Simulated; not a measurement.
# Charge state −1 of H_i (bond centre, by O) in ZnO (P6_3mc), part 2 of 2

Aim: the structure, spin and electronic states of H_i (bond centre, by O) in ZnO (P6_3mc) with charge −1. The model is a cell of 72 host atoms with 1 H put in.

Plane-wave PAW DFT, r2SCAN; relaxation and single points of a defect supercell at fixed charge in a uniform background.

So far: Set-up; Geometry, r2SCAN.

### 2. Geometry, r2SCAN (continued)

Level of this step: plane-wave PAW DFT, r2SCAN; relaxation of all atoms of a defect supercell at fixed charge in a uniform background; PAW set soft_1.

The steps of the relaxation:

| step | energy less that of the first step (eV) | largest force component (eV/Å) |
| --- | --- | --- |
| 1 | 0.0000 | 22.5605 |
| 2 | -3.6154 | 10.7946 |
| 3 | -5.5779 | 4.7585 |
| 4 | -6.3080 | 2.0705 |
| 5 | -6.5450 | 0.9870 |
| 6 | -6.5677 | 1.2849 |
| 7 | -6.5974 | 0.2853 |
| 8 | -6.6044 | 0.0450 |
| 9 | -6.6056 | 0.0109 |

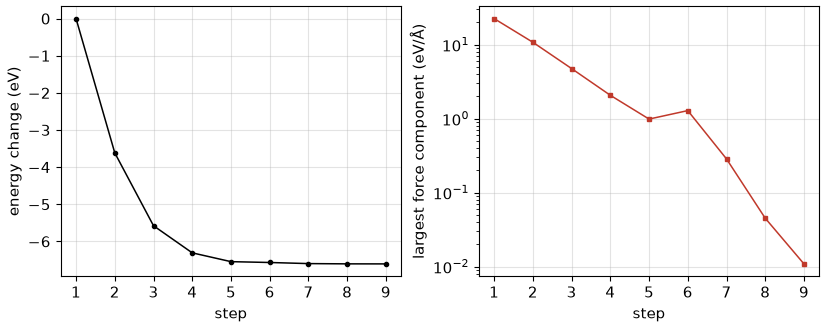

Energy and largest force along the relaxation.

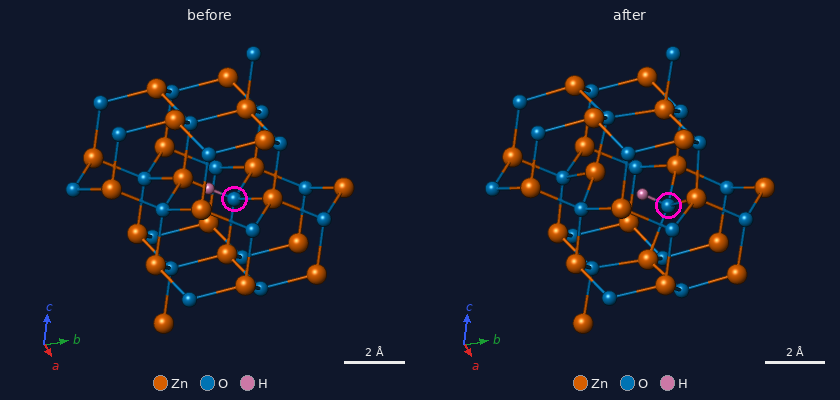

Before and after: the atoms that start within 5 Å of the centre. O35, which moves most, is ringed if it is among them.

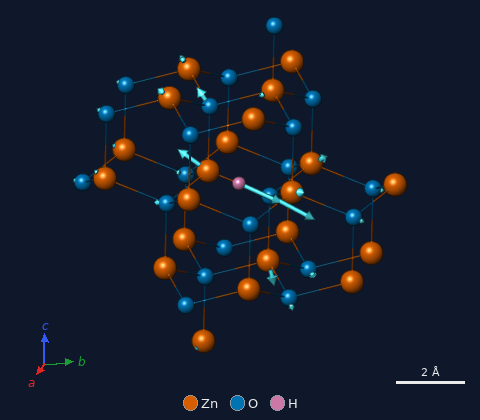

Displacements in the relaxation from the typed sites near the centre, exaggerated, the mean shift taken out; the longest in the cell stands for 0.56 Å.

The atoms that moved most (Å, from the sites as typed, ahead of the random displacement, the mean shift of all atoms taken out):

| atom | dx | dy | dz | length |
| --- | --- | --- | --- | --- |
| O35 | -0.002 | 0.510 | -0.235 | 0.561 |
| H73 | 0.013 | 0.500 | -0.188 | 0.535 |
| Zn30 | 0.004 | -0.300 | 0.193 | 0.356 |
| Zn33 | -0.001 | 0.058 | -0.216 | 0.224 |
| O32 | -0.001 | -0.123 | 0.168 | 0.209 |
| Zn62 | 0.100 | 0.102 | 0.030 | 0.146 |
| Zn38 | -0.098 | 0.097 | 0.032 | 0.141 |
| Zn5 | -0.059 | -0.067 | 0.067 | 0.111 |

The largest force component ends at 0.0109 eV/Å, within the tolerance of 0.02 eV/Å. The energy fell by 6.61 eV, counted from the randomly displaced start.

Neighbours of H73 at the end:

| atom | distance (Å) |
| --- | --- |
| O35 | 1.010 |
| Zn30 | 1.868 |
| Zn62 | 2.313 |
| Zn38 | 2.327 |
| Zn33 | 2.371 |
| O27 | 2.935 |
| O3 | 2.935 |
| O32 | 3.073 |
| O28 | 3.085 |
| Zn37 | 3.094 |

### 3. Single point on the relaxed structure

Defect states can disperse in a cell of this size, so the energy is taken again at a 2×2×2 shifted mesh, on the relaxed structure. This run also reports how far each state near the gap is spread, and the spin density at the nuclei.

The sampling is now a 2×2×2 shifted mesh.

Input file qm1_M2.point/input.yaml:

```yaml
crystal:
  checkpoint: "../qm1_M2.relax.run"
  host: checkpoint
total_charge: -1
basis:
  ecutwfc: 500
  xc_grid: 2
hamiltonian:
  xc: r2scan
  pseudopotentials: { kind: paw, paw: { folder: soft_1 } }
kpoints:
  mp_grid: { grid: [2, 2, 2], shift: [0.5, 0.5, 0.5] }
magnetization:
  spin_polarized: true
  initial_magnetization: 2
  spin_locking: { lock_magnetization: hard }
scf:
  occupations: { method: fermi_dirac, width: 0.01 }
  max_iter: 60
output:
  forces: true
  eigenvalues: true
  charged_corrections:
    epsilon: [5.3, 5.3, 5.34]
    static_epsilon: [10.07, 10.07, 10.93]
    defect_position: [0.5, 0.333333, 0.470078]
  eigenstates: { localisation: true }
  populations: true
  efg: {}
checkpoint:
  read: "../qm1_M2.relax.run"
  write: "../qm1_M2.point.run"
  compress: false
  write_wavefunctions: false
  write_every: 100000
```

Command:

```bash
$ dft run input.yaml --threads 8 --pin off --max-ram 15073MiB --backend cpu --events-out ev --progress --plain --runs-dir out
```

Numbers of over 12 decimals in the logs are rounded to 6 here.

The log of the run:

```text
[...]
crystal.checkpoint: the structure is that of <dir>, a `relax` run, at its step 9: its result, under r2scan at a charge of -1 e; 73 atoms read, 0 with a starting moment; crystal.structure_sha256 for this input is
[...]
Crystal: 73 atoms, lattice volume = 850.248 Å³
Basis set: ecut = 500 eV, 21561 PW (Γ), exchange–correlation on 144×144×160 points (8 copies of the dense FFT grid, shifted against one another)
Bands: 399, of which v1, the nominal top of the filled ones, is band 325 counted from 1 (324 counted from 0)
Symmetry: 1 space group operations
[...]
k-points: 4 of 8 (time reversal used)
[...]
Stability of the state it starts from, as read at its close in the collinear treatment: not read, because the mixer in use, unlike msr1, does not test its closes by its own steps (another_mixer); its run was given moments
Starting moments: Σ|m| = 2 μB on 73 of 73 sites; this step starts from the density that it was given
[...]
SCF iter  11: F=-140221.814872 eV  HF=-140221.814872 eV  |F-HF|=9.37e-9  |Δ(HF+E_count)|=   1.50e-8  Δρ=9.58e-7 (↑8.97e-7 ↓9.58e-7)  dr2=1.78e-8  dr2_τ=1.29e-10  dr2_m=4.52e-10  M=2.000 μB ∫|m|=2.077 μB  ethr=9.96e-12  ⟨swp⟩=3.4  Hψ=8523  notcnv=0
SCF 1 converged in 11 iterations: F = -140221.814872 eV  dr2 = 1.78e-8
[...]
this state was not tested for a lower state beside it, because the mixer in use, unlike msr1, does not test its closes by its own steps (another_mixer; see scf.mixing.algorithm and scf.lower_state_search)
SCF converged after 11 iterations
Magnetization: 2.0000 μB (326.0000 up, 324.0000 down)
Absolute magnetization: 2.1107 μB (∫|ρ↑−ρ↓|, with the PAW one-centre terms)
[...]
Per-site moments (μB) at R_I (Å): [(0.0022882, 0.812042), (0.00257659, 0.810189), (0.054183, 0.807286), [... 70 left out ...]
Free energy (F): -140221.814872 eV
[...]
Internal energy: -140221.814872 eV  (E = F + TS)
E sigma→0 (E₀):  -140221.814872 eV
Fermi energy:    9.373367 (↑ 10.112374, ↓ 7.890993) eV
[...]
--- Forces (eV/Å), atoms counted from 1 ---
  atom   1  Zn    -0.00947442     0.03409856    -0.02732356
  atom   2  Zn     0.00118673     0.00943805    -0.00370384
  atom   3  O      0.00783264    -0.04928673     0.00546223
  [... 23 atoms left out ...]
  atom  27  O     -0.02807604    -0.01486001     0.00640284
  [... 2 atoms left out ...]
  atom  30  Zn     0.00656552     0.03289749     0.01249297
  [... 1 atom left out ...]
  atom  32  O      0.01222964    -0.01188310    -0.02827549
  atom  33  Zn    -0.00918540     0.01266207    -0.00727370
  [... 1 atom left out ...]
  atom  35  O      0.01671386     0.08841941    -0.00515472
  [... 1 atom left out ...]
  atom  37  Zn    -0.04318152    -0.01422954     0.02691793
  atom  38  Zn     0.00061758    -0.00876352    -0.00575472
  [... 23 atoms left out ...]
  atom  62  Zn    -0.00412869    -0.01866683    -0.03287039
  [... 10 atoms left out ...]
  atom  73  H     -0.00902429    -0.08501459     0.02338601
  max |Σ_I F_I| component: 2.25e-3 eV/Å
--- PAW observables at the nuclei: V_zz in 10²¹ V/m², potentials from the cell's mean, atoms counted from 1 ---
  [... 4 lines on atoms farther from the defect left out ...]
  atom   3  O  V_zz =    +1.561663   η = 0.7177   by run symmetry: allowed
            electrostatic potential = -624.010562 V   contact ρ = 2156.109376 e/Å³   contact ρ_s (e/Å³): all electrons +1.203856, valence +1.252883
  [... 46 lines on atoms farther from the defect left out ...]
  atom  27  O  V_zz =    +1.517198   η = 0.7938   by run symmetry: allowed
[...]
atom  30  Zn V_zz =    +8.435599   η = 0.0710   by run symmetry: allowed
[...]
atom  32  O  V_zz =    -1.208503   η = 0.4720   by run symmetry: allowed
[...]
atom  33  Zn V_zz =    +5.430814   η = 0.1214   by run symmetry: allowed
[...]
atom  35  O  V_zz =    +7.062950   η = 0.0375   by run symmetry: allowed
[...]
atom  37  Zn V_zz =    -1.507103   η = 0.9766   by run symmetry: allowed
[...]
atom  38  Zn V_zz =    +4.571995   η = 0.4487   by run symmetry: allowed
[...]
atom  62  Zn V_zz =    +4.649898   η = 0.4445   by run symmetry: allowed
[...]
atom  73  H  V_zz =    +3.029272   η = 0.0020   by run symmetry: allowed
[...]
F Makov-Payne    = n/a  (the rows are of the electrons' constant alone; dft place-levels tells what screens the charge)
[...]
--- Band table (eV; the first three rows and the last of 8) ---
[...]
[... further k-points left out ...]
--- Löwdin populations: 73 sites ---
  site symbol       q [e]    m [muB]
     0     Zn     10.5376     0.0201
     1     Zn     10.5391     0.0212
     2      O      7.3201     0.0541
  [... 23 atoms left out ...]
    26      O      7.3206     0.0570
  [... 2 atoms left out ...]
    29     Zn     10.7521     0.2161
  [... 1 atom left out ...]
    31      O      7.3186     0.0644
    32     Zn     10.5340     0.0185
  [... 1 atom left out ...]
    34      O      7.0578     0.1265
  [... 1 atom left out ...]
    36     Zn     10.5491     0.0276
    37     Zn     10.5385     0.0218
  [... 23 atoms left out ...]
    61     Zn     10.5480     0.0308
  [... 10 atoms left out ...]
    72      H      0.8722     0.1689
  spilling = 0.009401 (of n_electrons = 650.000000)
```

It took 5.1 min on 8 threads of Arm Neoverse V1, shared host; peak memory 10 GiB; 40 min of CPU time.

In the SCF lines HF is the Harris–Foulkes energy and dr2 the Hartree energy of the density residual, in eV; the loop may stop once dr2 is under the threshold and the program's other checks hold. Hψ counts applications of the Hamiltonian.

Under r2SCAN at a 2×2×2 shifted mesh the largest force component on this structure is 0.09 eV/Å.

States next to the filling edge at the first k-point, on the run's own zero (eigenstates.tsv). The participation number counts the atoms that a state is spread over, of 73; bands count from 0.

| spin | band | energy (eV) | occupation | participation | largest share on | share |
| --- | --- | --- | --- | --- | --- | --- |
| down | 318 | 6.491 | 1.00 | 59.5 | O71 | 0.03 |
| down | 319 | 6.528 | 1.00 | 48.4 | O12 | 0.03 |
| down | 320 | 6.540 | 1.00 | 56.5 | O31 | 0.04 |
| down | 321 | 6.552 | 1.00 | 56.2 | O15 | 0.04 |
| down | 322 | 6.684 | 1.00 | 59.7 | O20 | 0.03 |
| down | 323 | 6.757 | 1.00 | 60.3 | O7 | 0.03 |
| down | 324 | 9.488 | 0.00 | 66.9 | Zn30 | 0.03 |
| down | 325 | 10.231 | 0.00 | 41.5 | H73 | 0.07 |
| down | 326 | 10.447 | 0.00 | 59.7 | Zn45 | 0.03 |
| down | 327 | 10.662 | 0.00 | 65.8 | O39 | 0.02 |
| down | 328 | 11.187 | 0.00 | 51.1 | H73 | 0.05 |
| up | 320 | 6.512 | 1.00 | 56.3 | O31 | 0.04 |
| up | 321 | 6.520 | 1.00 | 55.3 | O39 | 0.04 |
| up | 322 | 6.654 | 1.00 | 59.3 | O20 | 0.03 |
| up | 323 | 6.727 | 1.00 | 59.2 | O7 | 0.03 |
| up | 324 | 9.160 | 1.00 | 21.4 | H73 | 0.13 |
| up | 325 | 9.832 | 1.00 | 44.3 | H73 | 0.07 |
| up | 326 | 10.389 | 0.00 | 60.0 | Zn45 | 0.02 |
| up | 327 | 10.558 | 0.00 | 60.5 | Zn26 | 0.03 |
| up | 328 | 10.942 | 0.00 | 57.2 | H73 | 0.04 |
| up | 329 | 11.324 | 0.00 | 58.3 | O52 | 0.03 |
| up | 330 | 11.504 | 0.00 | 54.0 | H73 | 0.04 |

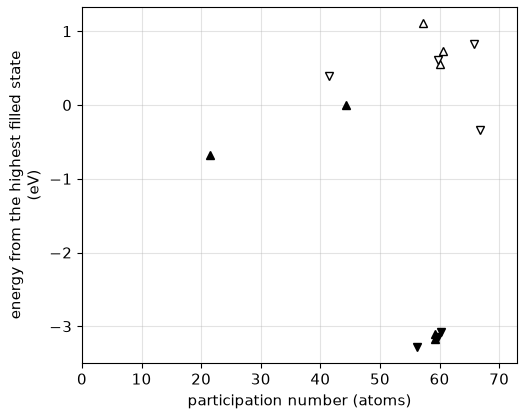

States next to the filling edge at the first k-point: energy against spread. Filled marks are occupied, open marks empty; triangles up and down are the spins.

Under r2SCAN at the first k-point of a 2×2×2 shifted mesh, the highest filled state is spin up, spread over 44 of 73 atoms, and the lowest empty one, 0.34 eV below it, is spin down, spread over 67 of 73 atoms.

Löwdin populations of the atoms near the centre, and their excess over far atoms of the same element, which can also hold differences between inequivalent host sites (the log counts sites from 0):

| atom | distance from the centre (Å) | electrons | excess |
| --- | --- | --- | --- |
| H73 | 0.54 | 0.872 | - |
| Zn30 | 1.33 | 10.752 | 0.212 |
| O35 | 1.55 | 7.058 | -0.268 |
| O3 | 2.54 | 7.320 | -0.005 |
| O27 | 2.56 | 7.321 | -0.005 |
| Zn38 | 2.63 | 10.538 | -0.001 |
| Zn62 | 2.64 | 10.548 | 0.008 |
| O32 | 2.67 | 7.319 | -0.007 |

The largest moments in the atoms' spheres: O32 0.07, O35 0.06, O27 0.06, O3 0.05, Zn30 0.04, O64 0.02 μB.

Contact couplings A = (2/3) μ0 ge μB gN μN ρs / (2S h), for each element's most abundant magnetic isotope:

| atom | isotope | distance from the centre (Å) | contact spin density (e/Å³) | A (MHz) |
| --- | --- | --- | --- | --- |
| Zn30 | 67Zn | 1.33 | 10.8 | 224.6 |
| O35 | 17O | 1.55 | 2.02 | -90.6 |
| O32 | 17O | 2.67 | 1.28 | -57.5 |
| O3 | 17O | 2.54 | 1.20 | -54.1 |
| O27 | 17O | 2.56 | 1.09 | -48.7 |
| O64 | 17O | 3.35 | 0.724 | -32.5 |
| O71 | 17O | 6.36 | 0.705 | -31.7 |
| O23 | 17O | 6.78 | 0.676 | -30.4 |
| O24 | 17O | 4.70 | 0.653 | -29.3 |
| O63 | 17O | 5.94 | 0.612 | -27.5 |

From the caveats of place-levels on the r2SCAN run of this state at a 2×2×2 shifted mesh, each cut to its opening words:

- charge −1 (2 μB): it parts from the run at its places by a charge that spreads by about 2.4 Å along one vector (1.5 Å or more is wide), by its potential at epsilon [5.3, 5.3, [...]
- charge −1 (2 μB): its moments are held at its close (magnetization.spin_locking), by a field of 0.466 eV a Bohr magneton, and its energy and levels are of the state that this [...]
- charge −1 (2 μB): flagged: stability check not made

### 4. Summary of results

- charge: −1
- total moment: 2.00 μB, locked in the input
- energy over the lowest state of this charge, uncorrected: 0.95 eV
- energy gained in the first finished relaxation of this state as set up: 6.61 eV, from the start as set up
- largest displacement from the places given at the start: 0.56 Å
- neighbours of H73: O 1.01, Zn 1.87, Zn 2.31, Zn 2.33, Zn 2.37, O 2.93, O 2.94 Å
- highest filled state at the first k-point: spin up, spread over 44 of 73 atoms
- lowest empty state at the first k-point: 0.34 eV below it, spin down, spread over 67 of 73 atoms

What this shows: At charge −1 the cell relaxes by 6.61 eV from its start (a figure that depends in part on that start) in its first finished relaxation; after the last one (r2SCAN) atoms stand up to 0.56 Å from the places given at the start; at the first k-point the highest filled state is spread over 44 of 73 atoms and the lowest empty one lies 0.34 eV below it. place-levels (r2SCAN) holds charge −1 at 0 μB (lowest) and 2 μB (0.99 eV over the lowest), and puts (0/−1) at 1.26 eV (with band filling) above the valence top, with a gap of 1.23 eV. Another run of this charge, with another spin or start, lies 0.95 eV lower under r2SCAN at a 2×2×2 shifted mesh, so this is not the ground state. The energy fell by 6.606 eV from the randomly displaced start; against the sites as typed, O35 ends farthest off, by 0.56 Å, once the mean shift is taken out. Under r2SCAN the spin or a carrier reads as spread out; as far as it is, those hyperfine couplings shrink as the cell grows and aren't those of a centre alone. Keep in mind: r2SCAN makes the gap too small and tends to spread out bound carriers.

[Logs are printed without paths, hosts, clocks, repeated set-up lines and the standing remarks that a program may print on its own settings, such as how far it seeks lower states.]

[Hosts, paths, dates, database ids (printed as entryN), source tags and the programs' standing remarks are cut or masked in the printed files.]

[A defect's name tells the site on which it was built; relaxed atoms can leave that site.]

[For some hosts the program warned that the k-mesh of the response run may be too coarse for force constants and the static dielectric constant; such warnings are not shown here.]
